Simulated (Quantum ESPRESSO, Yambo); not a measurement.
**NaCl (Fm-3m): changed settings of a GW run in Yambo**

What do changed inputs do to GW on NaCl (Fm-3m)?

Main program and level: Yambo 5.3.0; PBE and many-body steps on it, plane waves.

The database entry behind the starting cell differs from later determinations by our own check (an axis about 0.4 % short against later determinations), so it need not match the best structure at ambient conditions.

## 1. Starting point

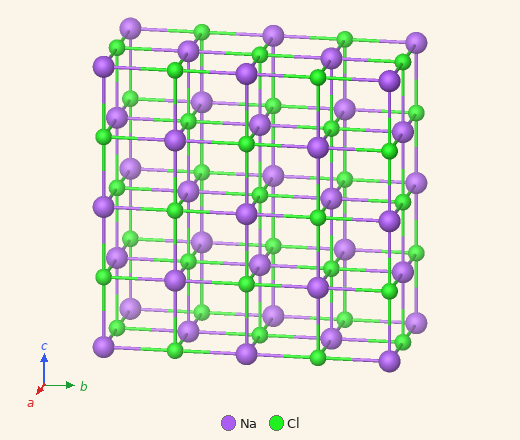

The cell as given, slightly off an axis (sodium purple, chlorine green). 1×2×2 cells are drawn. This picture shows the conventional cell, with its axes. Some periodic images of atoms are drawn too.

Coordinates:

```xyz
2
Lattice="0.0000 2.8100 2.8100 2.8100 0.0000 2.8100 2.8100 2.8100 0.0000" Properties=species:S:1:pos:R:3 pbc="T T T"
Na    0.0000    0.0000    0.0000
Cl    2.8100    2.8100    2.8100
```

The cell and positions come from the Crystallography Open Database and are kept as given unless a step says otherwise.

## 2. Base

This step: Yambo 5.3.0; G0W0 on PBE, plane waves, norm-conserving pseudopotentials.

Now the one-shot GW correction: screening in the RPA, then the self-energy of the levels asked for.

The input, gw2.in:

```
HF_and_locXC
gw0
dyson
ppa
em1d
rim_cut
RandQpts= 1000000
RandGvec= 1 RL
EXXRLvcs= 76 Ry
VXCRLvcs= 304 Ry
Chimod= "HARTREE"
% BndsRnXp
 1 | 124 |
%
NGsBlkXp= 10.5 Ry
% LongDrXp
 1 | 1 | 1 |
%
% GbndRnge
 1 | 124 |
%
DysSolver= "n"
ExtendOut
PPAPntXp= 27.21138 eV
% QPkrange
 1 | 1 | 7 | 10 |
%
```

Started as:

```
$ OMP_NUM_THREADS=1 mpirun -n 8 yambo -F gw2.in -J gw2 -C gw2 > gw2.log
```

What it wrote:

```text
 Yambo, version 5.3.0

 [02] CORE Variables Setup
 =========================

  [... cell, symmetries and grids as in the set-up ...]

  [02.05] Energies & Occupations
  ==============================

  [X] === General ===
  [X] Electronic Temperature                        :  0.000000  0.000000 [eV K]
  [X] Bosonic    Temperature                        :  0.000000  0.000000 [eV K]
  [X] Finite Temperature mode                       : no
  [X] El. density                                   :  0.36055E+24 [cm-3]
  [X] Fermi Level                                   :  1.141326 [eV]

  [X] === Gaps and Widths ===
  [X] Conduction Band Min                           :  5.149758 [eV]
  [X] Valence Band Max                              :  0.000000 [eV]
  [X] Filled Bands                                  :   8
  [X] Empty Bands                                   :    9  293
  [X] Direct Gap                                    :  5.149758 [eV]
  [X] Direct Gap localized at k                     :  1
  [X] Indirect Gap                                  :  5.149758 [eV]
  [X] Indirect Gap between kpts                     :  1  1
  [X] Last valence band width                       :  0.763888 [eV]
  [X] 1st conduction band width                     :  3.695208 [eV]

 [03] Transferred momenta grid and indexing
 ==========================================

 IBZ Q-points                                      :   8
 BZ  Q-points                                      :   64

 K/Q-points units:
 rlu = crystal or reduced units; cc = cartesian coordinates; iku = interal k-units

 Q [1]          [rlu]:  0.000000  0.000000  0.000000
 Q [2]          [rlu]:  0.30764E-17  0.30764E-17  0.25000
 Q [3]          [rlu]: -0.61529E-17 -0.61529E-17 -0.50000
 Q [4]          [rlu]: -0.15802E-17  0.25000      0.25000
 Q [5]          [rlu]: -0.19398E-16  0.25000      0.50000
 Q [6]          [rlu]: -0.61529E-17  0.25000     -0.25000
 Q [7]          [rlu]:  0.31603E-17 -0.50000     -0.50000
 Q [8]          [rlu]:  0.250000 -0.500000 -0.250000

 [04] Coloumb potential Random Integration (RIM)
 ===============================================

  [04.01] RIM initialization
  ==========================

  * Diagonal components only detected *

  8 x (sBL volume)        :  0.103539 [a.u.]
  sBZ random points       :  1000000
  Points outside the sBZ  :   7968281
  RL volume               :  0.828312 [a.u.]
  Integrated volume       :  0.831609 [a.u.]

  [04.02] RIM integrals
  =====================

  Gamma point sphere radius             :  0.085176 [a.u.]
  Points outside the sphere             :   800476
  [Int_sBZ(q=0) 1/q^2]*(Vol_sBZ)^(-1/3) =:  7.776341
                                 should be <:  7.795600

  Summary of Coulomb integrals for non-metallic bands |Q|[au] RIM/Bare

  Q [1] 0.100000E-4 0.997530 * Q [2] 0.256180 1.067779
  Q [4] 0.295811 1.067204 * Q [6] 0.418340 1.030488
  Q [5] 0.490547 1.022568 * Q [3] 0.512360 1.021209
  Q [7] 0.591623 1.017560 * Q [8] 0.661454 1.014308

 [WARNING] [Xp] User bands 1-124 break level degeneracy

 [05] Dipoles
 ============

  [05.01] Setup: observables and procedures
  =========================================

 [06] Dynamic Dielectric Matrix (PPA)
 ====================================

 [SLK-Inversion]  Pools        :  2
 [SLK-Inversion]  BLACS grid   :  2  2

 [WR./gw2//ndb.pp]---------------------------------------------------------------
  Brillouin Zone Q/K grids (IBZ/BZ)                :    8   64    8   64
  RL vectors                                       :   4111 [WF]
  Coulomb cutoff potential                         : none
  Electronic Temperature                           :  0.000000 [K]
  Bosonic    Temperature                           :  0.000000 [K]
  PPA    diel. fun.  energies                      : Perdew, Burke & Ernzerhof(X)+Perdew, Burke & Ernzerhof(C)
  wavefunctions                                    : Perdew, Burke & Ernzerhof(X)+Perdew, Burke & Ernzerhof(C)
  Global Gauge                                     : length
  X matrix size                                    :  181
  X band range                                     :    1  124
  X e/h energy range                               : -1.000000 -1.000000 [eV]
  X Time ordering                                  : R
  X Hxc Kernel                                     : HARTREE
  X Drude frequency                                :  0.000000  0.000000
  X poles                                          :  100.0000 [o/o]
  RL vectors in the sum                            :   4111
  [r,Vnl] included                                 : yes
  Field direction                                  :  0.577350E-5  0.577350E-5  0.577350E-5
  BZ energy Double Grid                            : no
  BZ energy DbGd points                            : 0
  BZ Q point size factor                           : -1.000000
  X Optical Averaged directions                    : none

 [07] Local Exchange-Correlation + Non-Local Fock
 ================================================

 [VXC] Plane waves :  26813
 [EXS] Plane waves :   3479

 QP @ state[ 1 ] K range:  1  1
 QP @ state[ 1 ] b range:   7  10

 [xc] Functional : Perdew, Burke & Ernzerhof(X)+Perdew, Burke & Ernzerhof(C)
 [xc] LIBXC used to calculate xc functional
  PP Number of Atomic Species                      :  2
  NLCC RL compoments                               :  26813
  PP Number of Atomic Species                      :  2
  NLCC RL compoments                               :  26813

 [xc] E_xc :  -9.855421 [Ha]
      E_xc :  -19.71084 [Ry]

  Local XC kind (lXC) : Perdew, Burke & Ernzerhof(X)+Perdew, Burke & Ernzerhof(C)
  Non-Local XC kind (nlXC) : Hartree-Fock

  Corrections @ K [1] :  [eV]
 <7|nlXC|7> = -18.89293 -0.83726E-17 <7|lXC|7> = -14.49345  0.000000
 <8|nlXC|8> = -18.89288  0.95099E-18 <8|lXC|8> = -14.49345 -0.75527E-15
 <9|nlXC|9> = -4.202672  0.35292E-17 <9|lXC|9> = -8.177510  0.000000
 <10|nlXC|10> = -3.619820 -0.17133E-18 <10|lXC|10> = -8.376304  0.000000

 [08] Dyson equation: Newton solver
 ==================================

  [08.01] G0W0 (W PPA)
  ====================

  [  GW  ] Bands range     :    1  124
  [GW/PPA] G damping       :  0.100000 [eV]

  QP @ state[ 1 ] K range:  1  1
  QP @ state[ 1 ] b range:   7  10

   Sc/G bands                                       :    1  124
   Sc/G damping                                     :  0.100000 ev
   Sc bands terminator                              : no
   Sx RL components                                 :   3479

   QP @ state[ 1 ] K range                          :  1  1
   QP @ state[ 1 ] b range                          :   7  10
   GF energies kind                                 : Perdew, Burke & Ernzerhof(X)+Perdew, Burke & Ernzerhof(C)
   GF WF`s kind                                     : Perdew, Burke & Ernzerhof(X)+Perdew, Burke & Ernzerhof(C)
   Xs energies kind                                 : Perdew, Burke & Ernzerhof(X)+Perdew, Burke & Ernzerhof(C)
   Xs WF`s kind                                     : Perdew, Burke & Ernzerhof(X)+Perdew, Burke & Ernzerhof(C)

 [11] Game Over & Game summary
```

The job ended after 26 s (8 MPI ranks of Intel Xeon Platinum 8488C (Sapphire Rapids), shared host; peak memory 3.1 GiB).

This step gave:

```yaml
g0w0_gap_on_the_points_computed: 8.054 eV
starting_gap_on_the_mesh: 5.150 eV
k_of_the_valence_top: 0, 0, 0
k_of_the_conduction_bottom: 0, 0, 0
least_direct_g0w0_gap_on_the_computed_points: 8.054 eV
z_at_the_valence_top: 0.8159
z_at_the_conduction_bottom: 0.8681
```

The gap on the mesh goes from 5.15 eV to 8.05 eV, a correction of +2.90 eV.

## 3. Fewer bands in the self-energy

The input, gw6.in:

```
HF_and_locXC
gw0
dyson
ppa
em1d
rim_cut
RandQpts= 1000000
RandGvec= 1 RL
EXXRLvcs= 76 Ry
VXCRLvcs= 304 Ry
Chimod= "HARTREE"
% BndsRnXp
 1 | 124 |
%
NGsBlkXp= 10.5 Ry
% LongDrXp
 1 | 1 | 1 |
%
% GbndRnge
 1 | 18 |
%
DysSolver= "n"
ExtendOut
PPAPntXp= 27.21138 eV
% QPkrange
 1 | 1 | 7 | 10 |
%
```

Started as:

```
$ OMP_NUM_THREADS=1 mpirun -n 8 yambo -F gw6.in -J gw6,gw2_W -C gw6 > gw6.log
```

What it wrote:

```text
 Yambo, version 5.3.0

 [02] CORE Variables Setup
 =========================

  [... cell, symmetries and grids as in the set-up ...]

  [02.05] Energies & Occupations
  ==============================

  [X] === General ===
  [X] Electronic Temperature                        :  0.000000  0.000000 [eV K]
  [X] Bosonic    Temperature                        :  0.000000  0.000000 [eV K]
  [X] Finite Temperature mode                       : no
  [X] El. density                                   :  0.36055E+24 [cm-3]
  [X] Fermi Level                                   :  1.141326 [eV]

  [X] === Gaps and Widths ===
  [X] Conduction Band Min                           :  5.149758 [eV]
  [X] Valence Band Max                              :  0.000000 [eV]
  [X] Filled Bands                                  :   8
  [X] Empty Bands                                   :    9  293
  [X] Direct Gap                                    :  5.149758 [eV]
  [X] Direct Gap localized at k                     :  1
  [X] Indirect Gap                                  :  5.149758 [eV]
  [X] Indirect Gap between kpts                     :  1  1
  [X] Last valence band width                       :  0.763888 [eV]
  [X] 1st conduction band width                     :  3.695208 [eV]

 [03] Transferred momenta grid and indexing
 ==========================================

 IBZ Q-points                                      :   8
 BZ  Q-points                                      :   64

 K/Q-points units:
 rlu = crystal or reduced units; cc = cartesian coordinates; iku = interal k-units

 Q [1]          [rlu]:  0.000000  0.000000  0.000000
 Q [2]          [rlu]:  0.30764E-17  0.30764E-17  0.25000
 Q [3]          [rlu]: -0.61529E-17 -0.61529E-17 -0.50000
[...]
Q [7]          [rlu]:  0.31603E-17 -0.50000     -0.50000
 Q [8]          [rlu]:  0.250000 -0.500000 -0.250000

 [04] Coloumb potential Random Integration (RIM)
 ===============================================

 Summary of Coulomb integrals for non-metallic bands |Q|[au] RIM/Bare

 Q [1] 0.100000E-4 0.997530 * Q [2] 0.256180 1.067779
 Q [4] 0.295811 1.067204 * Q [6] 0.418340 1.030488
 Q [5] 0.490547 1.022568 * Q [3] 0.512360 1.021209
 Q [7] 0.591623 1.017560 * Q [8] 0.661454 1.014308

 [WARNING] [Xp] User bands 1-124 break level degeneracy

 [05] Dipoles
 ============

  [05.01] Setup: observables and procedures
  =========================================

 [06] Dynamic Dielectric Matrix (PPA)
 ====================================

   Sc/G bands                                       :   1  18
   Sc/G damping                                     :  0.100000 ev
   Sc bands terminator                              : no
   Sx RL components                                 :   3479

   QP @ state[ 1 ] K range                          :  1  1
   QP @ state[ 1 ] b range                          :   7  10
   GF energies kind                                 : Perdew, Burke & Ernzerhof(X)+Perdew, Burke & Ernzerhof(C)
   GF WF`s kind                                     : Perdew, Burke & Ernzerhof(X)+Perdew, Burke & Ernzerhof(C)
   Xs energies kind                                 : Perdew, Burke & Ernzerhof(X)+Perdew, Burke & Ernzerhof(C)
   Xs WF`s kind                                     : Perdew, Burke & Ernzerhof(X)+Perdew, Burke & Ernzerhof(C)

 [11] Game Over & Game summary
```

Elapsed: 4.9 s, on 8 MPI ranks; peak memory 2.7 GiB.

Numbers from this step:

* G0W0 gap on the points computed: 7.655 eV
* starting gap on the mesh: 5.150 eV
* k of the valence top: 0, 0, 0
* k of the conduction bottom: 0, 0, 0
* least direct G0W0 gap on the computed points: 7.655 eV
* Z at the valence top: 0.8272
* Z at the conduction bottom: 0.8758

## 4. More G vectors in the random integration

gw7.in, as its differences from gw6.in of step 3:

```diff
@@ -7,3 +7,3 @@
 RandQpts= 1000000
-RandGvec= 1 RL
+RandGvec= 59 RL
 EXXRLvcs= 76 Ry
@@ -19,3 +19,3 @@
 % GbndRnge
- 1 | 18 |
+ 1 | 124 |
 %
@@ -27 +27,2 @@
 %
+QpgFull
```

Started as:

```
$ OMP_NUM_THREADS=1 mpirun -n 8 yambo -F gw7.in -J gw7,gw2_W -C gw7 > gw7.log
```

What it wrote:

```text
 Yambo, version 5.3.0

 [02] CORE Variables Setup
 =========================

  [... cell, symmetries and grids as in the set-up ...]

  [02.05] Energies & Occupations
  ==============================

  [X] === General ===
  [X] Electronic Temperature                        :  0.000000  0.000000 [eV K]
  [X] Bosonic    Temperature                        :  0.000000  0.000000 [eV K]
  [X] Finite Temperature mode                       : no
  [X] El. density                                   :  0.36055E+24 [cm-3]
[...]
Sx RL components                                 :   3479

   QP @ state[ 1 ] K range                          :  1  1
   QP @ state[ 1 ] b range                          :   7  10
   GF energies kind                                 : Perdew, Burke & Ernzerhof(X)+Perdew, Burke & Ernzerhof(C)
   GF WF`s kind                                     : Perdew, Burke & Ernzerhof(X)+Perdew, Burke & Ernzerhof(C)
   Xs energies kind                                 : Perdew, Burke & Ernzerhof(X)+Perdew, Burke & Ernzerhof(C)
   Xs WF`s kind                                     : Perdew, Burke & Ernzerhof(X)+Perdew, Burke & Ernzerhof(C)

 [11] Game Over & Game summary
```

It took 34 s on 8 MPI ranks; peak memory 3.1 GiB.

Numbers from this step:

| Quantity | Value |
| --- | --- |
| G0W0 gap on the points computed | 8.083 eV |
| starting gap on the mesh | 5.150 eV |
| k of the valence top | 0, 0, 0 |
| k of the conduction bottom | 0, 0, 0 |
| least direct G0W0 gap on the computed points | 8.083 eV |

Against G0W0 in Yambo (4×4×4 mesh, 124 bands, screening to 142.9 eV, Godby-Needs plasmon pole), the gap moves by +0.028 eV.

## 5. More bands than the database holds

The input, gw8.in:

```
HF_and_locXC
gw0
dyson
ppa
em1d
rim_cut
RandQpts= 1000000
RandGvec= 1 RL
EXXRLvcs= 76 Ry
VXCRLvcs= 304 Ry
Chimod= "HARTREE"
% BndsRnXp
 1 | 879 |
%
NGsBlkXp= 10.5 Ry
% LongDrXp
 1 | 1 | 1 |
%
% GbndRnge
 1 | 879 |
%
DysSolver= "n"
ExtendOut
PPAPntXp= 27.21138 eV
% QPkrange
 1 | 1 | 7 | 10 |
%
```

Started as:

```
$ OMP_NUM_THREADS=1 mpirun -n 8 yambo -F gw8.in -J gw8 -C gw8 > gw8.log
```

What it wrote:

```text
 Yambo, version 5.3.0

 [02] CORE Variables Setup
 =========================

  [... cell, symmetries and grids as in the set-up ...]

  [02.05] Energies & Occupations
  ==============================

  [X] === General ===
  [X] Electronic Temperature                        :  0.000000  0.000000 [eV K]
  [X] Bosonic    Temperature                        :  0.000000  0.000000 [eV K]
  [X] Finite Temperature mode                       : no
  [X] El. density                                   :  0.36055E+24 [cm-3]
  [X] Fermi Level                                   :  1.141326 [eV]

  [X] === Gaps and Widths ===
  [X] Conduction Band Min                           :  5.149758 [eV]
  [X] Valence Band Max                              :  0.000000 [eV]
  [X] Filled Bands                                  :   8
  [X] Empty Bands                                   :    9  293
  [X] Direct Gap                                    :  5.149758 [eV]
  [X] Direct Gap localized at k                     :  1
  [X] Indirect Gap                                  :  5.149758 [eV]
  [X] Indirect Gap between kpts                     :  1  1

[ERROR] STOP signal received while in[05.01] Setup: observables and procedures
[ERROR] Error in parallel wf distribution (Dipole ic)
```

Elapsed: 3.4 s, on 8 MPI ranks; peak memory 2 GiB.

The run stopped with an error after 3.4 s.

The program's words: [ERROR] STOP signal received while in[05.01] Setup: observables and procedures [ERROR] Error in parallel wf distribution (Dipole ic)

The fault put into this input: more bands than the database holds.

## 6. Side by side

Times are wall times on 8 MPI ranks of Intel Xeon Platinum 8488C (Sapphire Rapids), shared host, good to a factor of about two.

```
                                     run   mesh  bands  screening cutoff (eV)  DFT gap (eV)  gap on the mesh (eV)  direct (eV)   time
                                    base  4×4×4    124                  142.9         5.150                 8.054        8.054   26 s
          fewer bands in the self-energy  4×4×4     18                  142.9         5.150                 7.655        7.655  4.9 s
more G vectors in the random integration  4×4×4    124                  142.9         5.150                 8.083        8.083   34 s
```

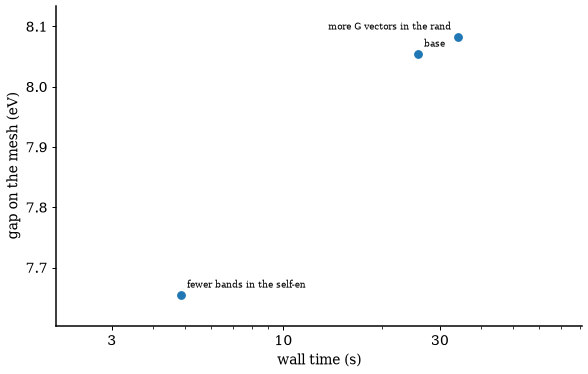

Result against wall time.

## 7. Summary of results

```yaml
base: 8.054 eV
fewer_bands_in_the_self_energy: 7.655 eV
more_g_vectors_in_the_random_integration: 8.083 eV
known_limits: not at the basis limit; coarse k mesh
```

Fewer bands in the self-energy: −0.400 eV against base (keys changed: GbndRnge). More G vectors in the random integration: +0.028 eV against base (keys changed: RandGvec and QpgFull; the shift is their joint effect). Bands and cutoff are finite, so the gap is not at the basis limit. The miss can reach some tenths of an eV and take either sign; the mesh is an error of its own. In the G0W0 runs levels were corrected at 1 k point alone, so a gap called «on the mesh» is the least over those, and an edge elsewhere would be missed. The 4×4×4 mesh is coarse for this cell, which bears on the long-range parts of exchange and screening.

[Paths, hosts, dates, memory and timing lines, banners, echoed tables and standing remarks are left out of the program output.]

[Logs are printed without paths, hosts, clocks, repeated set-up lines and the standing remarks that a program may print on its own settings, such as how far it seeks lower states.]

[Runs of the session that timed out or met a known fault of the program may be left out.]

[Hosts, paths, dates, database ids (printed as entryN), source tags and the programs' standing remarks are cut or masked in the printed files.]

[This study's Quantum ESPRESSO runs used version 7.5.]
